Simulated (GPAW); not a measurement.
# A GW chain in GPAW: CaO2 (I4/mmm)

How does a plane-wave GW calculation on CaO2 (I4/mmm) run from the first input to the gap?

Main program and level: GPAW 26.7.0; LDA and many-body steps on it, plane waves.

### Step 1. Set-up

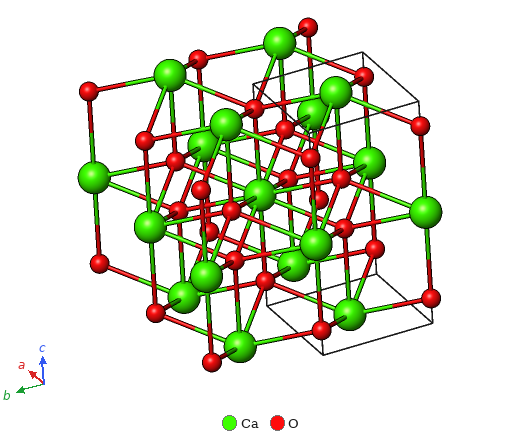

The cell as given, from a free direction (calcium green, oxygen red). 2×2×1 cells are drawn. This picture shows the conventional cell, with its axes. Some periodic images of atoms are drawn too.

The cell and positions are those that the Materials Project relaxed with its own functionals (PBE, PBE+U or r2SCAN), kept fixed.

### Step 2. Ground state

This step: GPAW 26.7.0; DFT, LDA, plane waves, PAW.

The ground-state density comes first.

Input file run.py:

```python
import json
import numpy as np
from gpaw.mpi import world
from ase import Atoms
from gpaw import GPAW, PW, FermiDirac

atoms = Atoms(['Ca', 'O', 'O'],
    cell=[[-1.6401221511, 1.6401221511, 3.3575684600],
      [1.6401221511, -1.6401221511, 3.3575684600],
      [1.6401221511, 1.6401221511, -3.3575684600]],
    scaled_positions=[[0.5000000000, 0.5000000000, 0.0000000000],
      [0.8879509800, 0.8879509800, 0.0000000000],
      [0.1120490200, 0.1120490200, 0.0000000000]],
    pbc=(True, True, True))
calc = GPAW(mode=PW(600),
    xc='LDA',
    kpts={'size': (10, 10, 10), 'gamma': True},
    occupations=FermiDirac(0.001),
    nbands=-7,
    convergence={'density': 1e-6, 'bands': -3},
    maxiter=100,
    txt='gs.txt')
atoms.calc = calc
res = {'energy': atoms.get_potential_energy()}
kpts = calc.get_ibz_k_points()
res['kpts'] = kpts
res['eigenvalues'] = [calc.get_eigenvalues(kpt=k) for k in range(len(kpts))]
res['n_electrons'] = calc.get_number_of_electrons()
calc.write('gs.gpw')

if world.rank == 0:
    with open('result.json', 'w') as f:
        json.dump(res, f, default=lambda x: x.tolist())
```

Command:

```
$ mpirun -n 4 gpaw python run.py
```

What it wrote:

```text
__  _  _
 | _ |_)|_||  |
 |__||  | ||/\| - 26.7.0

Input parameters:
  mode=PW(ecut=600.0),
  convergence={'density': 1e-06, 'bands': -3},
  kpts=MonkhorstPack(size=(10, 10, 10), gamma=True),
  maxiter=100,
  nbands=-7,
  occupations=Occupations(name='fermi-dirac', width=0.001, fixmagmom=False),
  xc=XC(name='LDA')
  [... matrices ...]
Diagonalizing LCAO Hamiltonian
Converting LCAO to pw mode

       O

       Ca

       O

Atoms  # Å, Bohr magnetons
|   | symbol |         x |        y |        z |    initial magnetic moments |
| 0 |     Ca |  0.000000 | 0.000000 | 3.357568 | ( 0.0000,  0.0000,  0.0000) |
| 1 |      O | -0.000000 | 0.000000 | 5.962712 | ( 0.0000,  0.0000,  0.0000) |
| 2 |      O | -0.000000 | 0.000000 | 0.752425 | ( 0.0000,  0.0000,  0.0000) |

Unit cell  # Å
| periodic |         x |         y |         z |  lengths |     angles |
|      yes | -1.640122 |  1.640122 |  3.357568 | 4.080841 | 132.604999 |
|      yes |  1.640122 | -1.640122 |  3.357568 | 4.080841 | 132.604999 |
|      yes |  1.640122 |  1.640122 | -3.357568 | 4.080841 |  69.275159 |

Number of symmetries: 16
Symmetry operations  # r_c * U_cc + t_c -> r_c
|    | kind |            matrix            |
|  0 |  σ   |  1, 1, 1,  0, 0,-1,  0,-1, 0 |
|  1 |  C4  |  1, 1, 1,  0, 0,-1, -1, 0, 0 |
|  2 |  E   |  1, 0, 0,  0, 1, 0,  0, 0, 1 |
|  3 |  σ   |  1, 0, 0,  0, 1, 0, -1,-1,-1 |
|  4 |  σ   |  0, 1, 0,  1, 0, 0,  0, 0, 1 |
|  5 |  C2  |  0, 1, 0,  1, 0, 0, -1,-1,-1 |
|  6 |  C2  |  0, 0, 1, -1,-1,-1,  1, 0, 0 |
|  7 |  S4  |  0, 0, 1, -1,-1,-1,  0, 1, 0 |
|  8 |  C4  |  0, 0,-1,  1, 1, 1,  0,-1, 0 |
|  9 |  σ   |  0, 0,-1,  1, 1, 1, -1, 0, 0 |
| 10 |  σ   |  0,-1, 0, -1, 0, 0,  1, 1, 1 |
| 11 |  C2  |  0,-1, 0, -1, 0, 0,  0, 0,-1 |
| 12 |  C2  | -1, 0, 0,  0,-1, 0,  1, 1, 1 |
| 13 |  i   | -1, 0, 0,  0,-1, 0,  0, 0,-1 |
| 14 |  S4  | -1,-1,-1,  0, 0, 1,  1, 0, 0 |
| 15 |  C2  | -1,-1,-1,  0, 0, 1,  0, 1, 0 |

BZ-sampling:
  Number of BZ points: 1000
  Number of IBZ points: 102

  Monkhorst-Pack size: [10, 10, 10]
  Monkhorst-Pack shift: [0.05, 0.05, 0.05]

K-points  # in reciprocal-cell coordinates
|     |                                coordinates |     weight |
|   0 | (  0.00000000,   0.00000000,   0.00000000) | 0.00100000 |
|   1 | (  0.10000000,  -0.10000000,   0.00000000) | 0.00400000 |
|   2 | (  0.10000000,  -0.10000000,   0.10000000) | 0.00400000 |
|   3 | (  0.10000000,   0.00000000,   0.00000000) | 0.00800000 |
|   4 | (  0.10000000,   0.10000000,  -0.10000000) | 0.00200000 |
|   5 | (  0.20000000,  -0.20000000,   0.00000000) | 0.00400000 |
|   6 | (  0.20000000,  -0.20000000,   0.10000000) | 0.00800000 |
|   7 | (  0.20000000,  -0.20000000,   0.20000000) | 0.00400000 |
|   8 | (  0.20000000,  -0.10000000,   0.00000000) | 0.01600000 |
|   9 | (  0.20000000,  -0.10000000,   0.10000000) | 0.00800000 |
| ... |                                            |            |
| 101 | (  0.50000000,   0.50000000,   0.50000000) | 0.00100000 |

Plane wave coefficients: 1234
Cutoff: 600.0 eV

Spin-components: 1 (collinear spins)
Bands:           18
Projectors:      15
Spin-degeneracy: 2
Datatype:        complex128

  Storage: CPU
  Wave functions: 35_280_576 bytes (8_820_144 per core)
  Projectors: 43_120_704 bytes (10_780_176 per core)
  [... matrices ...]
Parallelization:
  kpt:    4
  domain: 1
  band:   1

Density:
  Valence electrons: 22.0
  Components: 1
  Grid points: [24 24 24]
  Charge: 0.0  # |e|

Potential:
  Grid points: [24 24 24]

species:
  Ca:
    name:    Calcium
    Z:       20.0
    valence: 10
    core:    10
    charge:  0.0  # [|e|]
    compensation charges:
      type: gauss
      rc: 0.37  # [Å]
      lmax: 2
    cutoffs:
      filter: 2.10  # [Å]
      core: 1.17  # [Å]
    projectors
    | kind |    occ | energy [eV] | rcut [Å] |
    |   3s |  2.000 |     -46.826 |    1.175 |
    |   4s |  2.000 |      -3.864 |    1.175 |
    |   3p |  6.000 |     -27.986 |    1.154 |
    |    p |        |      -0.774 |    1.154 |
    |    d |        |       0.000 |    0.937 |

    Using partial waves for Ca as LCAO basis

  O:
    name:    Oxygen
    Z:       8.0
    valence: 6
    core:    2
    charge:  0.0  # [|e|]
    compensation charges:
      type: gauss
      rc: 0.21  # [Å]
      lmax: 2
    cutoffs:
      filter: 1.17  # [Å]
      core: 0.83  # [Å]
    projectors
    | kind |    occ | energy [eV] | rcut [Å] |
    |   2s |  2.000 |     -23.752 |    0.688 |
    |   2p |  4.000 |      -9.195 |    0.598 |
    |    s |        |       3.459 |    0.688 |
    |    p |        |      18.016 |    0.598 |
    |    d |        |       0.000 |    0.619 |

    Using partial waves for O as LCAO basis

Reference energy: -22522.228991  # eV

eigensolver:
  PPCG
  Converge bands: -3
  niter=2

density mixing:
  MSR1-Mixer
  Pratt-step length: 0.05
  Maximum mixing coefficient: 0.75
  Old densities: 10
  SVD Regularization: 0.005
  Good broyden scale: 1.0
  Trust region scale: 1.0
  Backstep threshold: 4.0
  History deletion threshold: 6.0
  Fourier metric: weight=20.0, sigma=0.015

occupation numbers:
  Fermi-Dirac:
    width: 0.0010  # eV

poisson solver:
  ecut: 4800.0  # eV

xc functional:
  name: None

Initialization done in: 1.551 s

convergence criteria:
- Maximum integral of absolute [dens]ity change: 1e-06 electrons / valence electron
- Maximum [total energy] change in last 3 cyles: 0.0005 eV / valence electron
- Maximum integral of absolute [eigenst]ate change: 4e-08 eV^2 / valence electron
maximum number of iterations: 100

SCF iterations
|iter     |     time |      energy | eigst |  dens |
|iter:   1|  |  -20.901179 | +2.34 |       |
|iter:   2|  |  -20.750705 | +0.67 | -1.03 |
|iter:   3|  |  -20.055924 | -0.50 | -1.07 |
|iter:   4|  |  -20.013076 | -1.74 | -1.60 |
|iter:   5|  |  -20.010430 | -2.15 | -2.15 |
|iter:   6|  |  -20.010419c| -3.22 | -2.98 |
|iter:   7|  |  -20.010420c| -3.48 | -3.76 |
|iter:   8|  |  -20.010420c| -5.15 | -4.39 |
|iter:   9|  |  -20.010420c| -6.59 | -4.97 |
|iter:  10|  |  -20.010420c| -7.63c| -6.34c|

Converged in 10 steps
SCF loop duration: 12.091 s (1.209 s/step)
Energy contributions relative to reference atoms: (reference = -22522.228991)
  [... matrices ...]
Energy contributions:
  Kinetic:          15.193608
  Coulomb:         -12.577192
  Zero:             -0.364546
  External:          0.000000
  Xc:              -22.262289
  Entropy:          -0.000000
  Spinorbit:         0.000000
  ----------------------------
  Free energy:     -20.010420
  Extrapolated:    -20.010420

dipole moment: (-14.643471, -14.643471, 29.977316)  # |e|*Ang

Fermi level: 5.723
Eigenvalues  # (at kpt = [0.000, 0.000, 0.000])
| band index |      eig [eV] | occ [0-2] |
|          0 |       -33.516 |     2.000 |
|        ... |               |           |
|          3 |       -14.664 |     2.000 |
|          4 |       -14.664 |     2.000 |
|          5 |        -8.951 |     2.000 |
|          6 |        -1.782 |     2.000 |
|          7 |         1.605 |     2.000 |
|          8 |         1.605 |     2.000 |
|          9 |         3.869 |     2.000 |
|         10 |         3.869 |     2.000 |
|         11 |         8.555 |     0.000 |
|         12 |         9.425 |     0.000 |
|         13 |        10.506 |     0.000 |
|         14 |        11.784 |     0.000 |
|         15 |        11.895 |     0.000 |
|         16 |        12.911 |     0.000 |
|         17 |        12.911 |     0.000 |

Gap: 2.747 eV
Transition (v -> c):
  (s=0, k=37, n=10, [0.40, -0.40, 0.40]) -> (s=0, k=30, n=11, [0.30, 0.30, -0.30])
Direct/indirect transitions are different
Direct gap: 2.903 eV
Transition at: (s=0, k=66, n=10, [0.40, 0.40, -0.40])
# Writing to gs.gpw (mode='')
  [... matrices ...]
```

The job ended after 15 s (4 MPI ranks of Arm Neoverse V1, shared host; peak memory 0.67 GiB; 61 s of CPU time).

This step gave:

```yaml
total_energy: -20.01 eV
gap: 2.747 eV
k_of_the_valence_top: 0.4, -0.4, 0.4
k_of_the_conduction_bottom: 0.3, 0.3, -0.3
least_direct_gap: 2.903 eV
```

The gap is indirect, with the least direct gap 0.16 eV higher.

### Step 3. Bands along the symmetry lines

The cheap functional maps the bands first; the places of the edges decide which points the dearer methods must see.

Input file run.py:

```python
import json
import numpy as np
from gpaw.mpi import world
from gpaw import GPAW

path = [[0.000000, 0.000000, 0.000000],
    [0.000000, 0.000000, 0.062500],
    [0.000000, 0.000000, 0.125000],
    [0.000000, 0.000000, 0.187500],
    [0.000000, 0.000000, 0.250000],
    [0.000000, 0.000000, 0.312500],
    [0.000000, 0.000000, 0.375000],
    [0.000000, 0.000000, 0.437500],
    [0.000000, 0.000000, 0.500000],
    [0.031250, 0.031250, 0.468750],
    [0.062500, 0.062500, 0.437500],
    [0.093750, 0.093750, 0.406250],
    [0.125000, 0.125000, 0.375000],
    [0.156250, 0.156250, 0.343750],
    [0.187500, 0.187500, 0.312500],
    [0.218750, 0.218750, 0.281250],
    [0.250000, 0.250000, 0.250000],
    [0.218750, 0.281250, 0.218750],
    [0.187500, 0.312500, 0.187500],
    [0.156250, 0.343750, 0.156250],
    [0.125000, 0.375000, 0.125000],
    [0.093750, 0.406250, 0.093750],
    [0.062500, 0.437500, 0.062500],
    [0.031250, 0.468750, 0.031250],
    [0.000000, 0.500000, 0.000000],
    [0.000000, 0.437500, 0.000000],
    [0.000000, 0.375000, 0.000000],
    [0.000000, 0.312500, 0.000000],
    [0.000000, 0.250000, 0.000000],
    [0.000000, 0.187500, 0.000000],
    [0.000000, 0.125000, 0.000000],
    [0.000000, 0.062500, 0.000000],
    [0.000000, 0.000000, 0.000000],
    [0.062500, 0.062500, -0.062500],
    [0.125000, 0.125000, -0.125000],
    [0.187500, 0.187500, -0.187500],
    [0.250000, 0.250000, -0.250000],
    [0.312500, 0.312500, -0.312500],
    [0.375000, 0.375000, -0.375000],
    [0.437500, 0.437500, -0.437500],
    [0.500000, 0.500000, -0.500000],
    [0.476207, 0.523793, -0.476207],
    [0.452414, 0.547586, -0.452414],
    [0.428620, 0.571380, -0.428620],
    [0.404827, 0.595173, -0.404827],
    [0.381034, 0.618966, -0.381034],
    [0.357241, 0.642759, -0.357241],
    [0.333448, 0.666552, -0.333448],
    [0.309654, 0.690346, -0.309654],
    [-0.309654, 0.309654, 0.309654],
    [-0.270948, 0.270948, 0.270948],
    [-0.232241, 0.232241, 0.232241],
    [-0.193534, 0.193534, 0.193534],
    [-0.154827, 0.154827, 0.154827],
    [-0.116120, 0.116120, 0.116120],
    [-0.077414, 0.077414, 0.077414],
    [-0.038707, 0.038707, 0.038707],
    [0.000000, 0.000000, 0.000000],
    [0.000000, 0.000000, 0.500000],
    [-0.014914, 0.014914, 0.500000],
    [-0.029827, 0.029827, 0.500000],
    [-0.044741, 0.044741, 0.500000],
    [-0.059654, 0.059654, 0.500000],
    [-0.074568, 0.074568, 0.500000],
    [-0.089482, 0.089482, 0.500000],
    [-0.104395, 0.104395, 0.500000],
    [-0.119309, 0.119309, 0.500000],
    [0.500000, 0.500000, -0.119309],
    [0.500000, 0.500000, -0.166895],
    [0.500000, 0.500000, -0.214482],
    [0.500000, 0.500000, -0.262068],
    [0.500000, 0.500000, -0.309654],
    [0.500000, 0.500000, -0.357241],
    [0.500000, 0.500000, -0.404827],
    [0.500000, 0.500000, -0.452414],
    [0.500000, 0.500000, -0.500000]]
calc = GPAW('gs.gpw').fixed_density(kpts=path,
    symmetry='off',
    nbands=21,
    convergence={'bands': 17},
    txt='bands.txt')
res = {}
kpts = calc.get_ibz_k_points()
res['kpts'] = kpts
res['eigenvalues'] = [calc.get_eigenvalues(kpt=k) for k in range(len(kpts))]
res['n_electrons'] = calc.get_number_of_electrons()

if world.rank == 0:
    with open('result.json', 'w') as f:
        json.dump(res, f, default=lambda x: x.tolist())
```

Command:

```
$ mpirun -n 4 gpaw python run.py
```

What it wrote:

```text
Diagonalizing LCAO Hamiltonian
Converting LCAO to pw mode
convergence criteria:
- Maximum integral of absolute [eigenst]ate change: 4e-08 eV^2 / valence electron
maximum number of iterations: 100

SCF iterations
|iter     |     time |      energy | eigst |  dens |
|iter:   1|  |             | +2.59 |       |
|iter:   2|  |             | +1.05 |       |
|iter:   3|  |             | -0.33 |       |
|iter:   4|  |             | -1.78 |       |
|iter:   5|  |             | -3.68 |       |
|iter:   6|  |             | -5.13 |       |
|iter:   7|  |             | -6.84 |       |
|iter:   8|  |             | -8.02c|       |
SCF steps: 8
  __  _  _
 | _ |_)|_||  |
 |__||  | ||/\| - 26.7.0

Input parameters:
  mode=PW(ecut=600.0),
  convergence={'bands': 17},
  gpts=array([24, 24, 24]),
  kpts=KPoints(kpts=array([[ 0.      ,  0.      ,  0.      ],
         [ 0.      ,  0.      ,  0.0625  ],
         [ 0.      ,  0.      ,  0.125   ],
         [ 0.      ,  0.      ,  0.1875  ],
[...]
[ 0.476207,  0.523793, -0.476207],
         [ 0.452414,  0.547586, -0.452414],
[...]
[ 0.404827,  0.595173, -0.404827],
         [ 0.381034,  0.618966, -0.381034],
         [ 0.357241,  0.642759, -0.357241],
         [ 0.333448,  0.666552, -0.333448],
         [ 0.309654,  0.690346, -0.309654],
         [-0.309654,  0.309654,  0.309654],
         [-0.270948,  0.270948,  0.270948],
         [-0.232241,  0.232241,  0.232241],
         [-0.193534,  0.193534,  0.193534],
         [-0.154827,  0.154827,  0.154827],
         [-0.11612 ,  0.11612 ,  0.11612 ],
         [-0.077414,  0.077414,  0.077414],
         [-0.038707,  0.038707,  0.038707],
         [ 0.      ,  0.      ,  0.      ],
         [ 0.      ,  0.      ,  0.5     ],
         [-0.014914,  0.014914,  0.5     ],
         [-0.029827,  0.029827,  0.5     ],
         [-0.044741,  0.044741,  0.5     ],
[...]
[-0.104395,  0.104395,  0.5     ],
         [-0.119309,  0.119309,  0.5     ],
         [ 0.5     ,  0.5     , -0.119309],
         [ 0.5     ,  0.5     , -0.166895],
         [ 0.5     ,  0.5     , -0.214482],
[...]
[ 0.5     ,  0.5     , -0.404827],
         [ 0.5     ,  0.5     , -0.452414],
         [ 0.5     ,  0.5     , -0.5     ]])),
  maxiter=100,
  nbands=21,
  occupations=Occupations(name='fermi-dirac', width=0.001, fixmagmom=False),
  parallel={},
  symmetry=Symmetry(point_group=False, time_reversal=False),
  xc=XC(name='LDA')
```

Wall time 11 s (4 MPI ranks); peak memory 0.71 GiB.

This step gave:

```
gap                        : 2.730 eV
k of the valence top       : 0.4048, 0.5952, -0.4048
k of the conduction bottom : 0.3125, 0.3125, -0.3125
least direct gap           : 2.912 eV
```

The gap is 2.730 eV, −0.017 eV from the run before at this level.

Electronic bands along the path, in eV, zero at the top of the highest filled band:

| point | band 8 | band 9 | band 10 | band 11 | band 12 | band 13 | band 14 | band 15 |
| --- | --- | --- | --- | --- | --- | --- | --- | --- |
| Γ | -3.43 | -3.43 | -1.17 | -1.17 | 3.52 | 4.39 | 5.47 | 6.75 |
| X | -4.76 | -3.89 | -2.74 | -0.70 | 3.92 | 7.03 | 7.31 | 7.53 |
| P | -4.47 | -4.47 | -1.60 | -1.60 | 3.17 | 7.03 | 7.47 | 7.47 |
| N | -5.43 | -4.44 | -0.94 | -0.24 | 2.97 | 5.61 | 6.35 | 6.82 |
| Γ | -3.43 | -3.43 | -1.17 | -1.17 | 3.52 | 4.39 | 5.47 | 6.75 |
| M | -3.90 | -3.90 | -0.02 | -0.02 | 2.91 | 2.92 | 6.06 | 7.02 |
| S | -4.82 | -4.41 | -0.91 | -0.08 | 3.71 | 5.70 | 5.86 | 6.69 |
| jump to S0 | -4.82 | -4.41 | -0.91 | -0.08 | 3.71 | 5.70 | 5.86 | 6.69 |
| Γ | -3.43 | -3.43 | -1.17 | -1.17 | 3.52 | 4.39 | 5.47 | 6.75 |
| jump to X | -4.76 | -3.89 | -2.74 | -0.70 | 3.92 | 7.03 | 7.31 | 7.53 |
| R | -4.69 | -4.25 | -2.26 | -0.61 | 3.83 | 7.08 | 7.17 | 7.33 |
| jump to G | -4.69 | -4.25 | -2.26 | -0.61 | 3.83 | 7.08 | 7.17 | 7.33 |
| M | -3.90 | -3.90 | -0.02 | -0.02 | 2.91 | 2.92 | 6.06 | 7.02 |

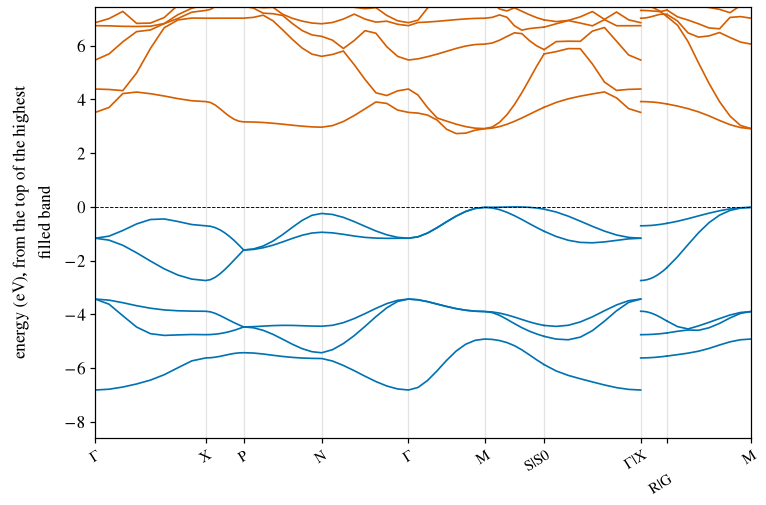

Electronic bands along the path; lines of filled and empty bands in two colours.

### Step 4. Empty states on the mesh, 4×4×4 mesh, 52 bands

The sums over transitions need many empty states on a uniform mesh; this step solves for them.

Input file run.py:

```python
import json
import numpy as np
from gpaw.mpi import world
from gpaw import GPAW

calc = GPAW('gs.gpw').fixed_density(kpts={'size': (4, 4, 4), 'gamma': True},
    nbands=60,
    convergence={'bands': 52},
    txt='nscf.txt')
calc.write('full.gpw', mode='all')
res = {}
kpts = calc.get_ibz_k_points()
res['kpts'] = kpts
res['eigenvalues'] = [calc.get_eigenvalues(kpt=k) for k in range(len(kpts))]
res['n_electrons'] = calc.get_number_of_electrons()

if world.rank == 0:
    with open('result.json', 'w') as f:
        json.dump(res, f, default=lambda x: x.tolist())
```

Command:

```
$ mpirun -n 4 gpaw python run.py
```

What it wrote:

```text
Diagonalizing LCAO Hamiltonian
Converting LCAO to pw mode
convergence criteria:
- Maximum integral of absolute [eigenst]ate change: 4e-08 eV^2 / valence electron
maximum number of iterations: 100

SCF iterations
|iter     |     time |      energy | eigst |  dens |
|iter:   1|  |             | +3.95 |       |
|iter:   2|  |             | +2.61 |       |
|iter:   3|  |             | +1.25 |       |
[...]
|iter:   9|  |             | -6.18 |       |
|iter:  10|  |             | -7.10 |       |
|iter:  11|  |             | -7.66c|       |
SCF steps: 11
  __  _  _
 | _ |_)|_||  |
 |__||  | ||/\| - 26.7.0

Input parameters:
  mode=PW(ecut=600.0),
  convergence={'bands': 52},
  gpts=array([24, 24, 24]),
  kpts=MonkhorstPack(size=(4, 4, 4), gamma=True),
  maxiter=100,
  nbands=60,
  occupations=Occupations(name='fermi-dirac', width=0.001, fixmagmom=False),
  parallel={},
  xc=XC(name='LDA')
# Writing to full.gpw (mode='all')
  [... matrices ...]

timing:  # [seconds]
  Total: 0.034  # ━━━━━━━━━━━━━━━━━━━━━━━━━━━━━━━━━━━━━━━━━━━━━━━━━━━━━━━━━━━
```

The job ended after 11 s (4 MPI ranks; peak memory 0.69 GiB).

Numbers from this step:

```yaml
gap: 2.908 eV
k_of_the_valence_top: 0.5, 0.5, 0.5
k_of_the_conduction_bottom: 0.25, 0.25, -0.25
least_direct_gap: 2.927 eV
k_points_computed: 13
lowest_point_of_the_top_converged_band_above_the_valence_top: 53.2862 eV
```

On this mesh the gap is 2.908 eV. The earlier step found 2.747 eV, so this mesh misses an edge.

(Part 1 of 2 ends here.)

[Paths, hosts, dates, memory and timing lines, banners, echoed tables and standing remarks are left out of the program output.]

[Logs are printed without paths, hosts, clocks, repeated set-up lines and the standing remarks that a program may print on its own settings, such as how far it seeks lower states.]

[Runs of the session that timed out or met a known fault of the program may be left out.]

[Hosts, paths, dates, database ids (printed as entryN), source tags and the programs' standing remarks are cut or masked in the printed files.]
